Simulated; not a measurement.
# Relaxation around Lu on the Mg site in MgO

Lu on the Mg site in MgO, a crystal with space group Fm3̄m: neutral, in a supercell of 54 atoms whose total spin moment was set to 1 μB. The atoms were relaxed with r²SCAN.

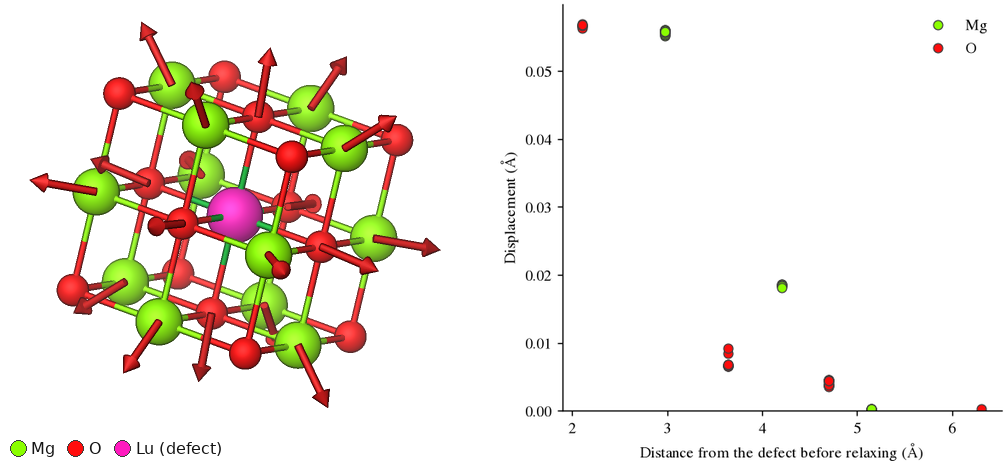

Left: the surroundings of the defect before relaxing, with arrows 26 times as long as the displacements. Right: how far each other atom moves.

The nearest neighbours of the Lu atom are six O. Their distance from it grows from 2.10 to 2.16 Å on average. The largest displacement of another atom is 0.06 Å; beyond 4.5 Å, half the shortest distance between a defect and its periodic image, no atom moves by more than 0.01 Å.

The run (relaxation of atoms, r2SCAN, spin-polarised, LuMg26O27, 54 atoms, k-mesh 1×1×1, cutoff 500 eV) took 2.9 min on 4 threads of Arm Neoverse V1, shared host.
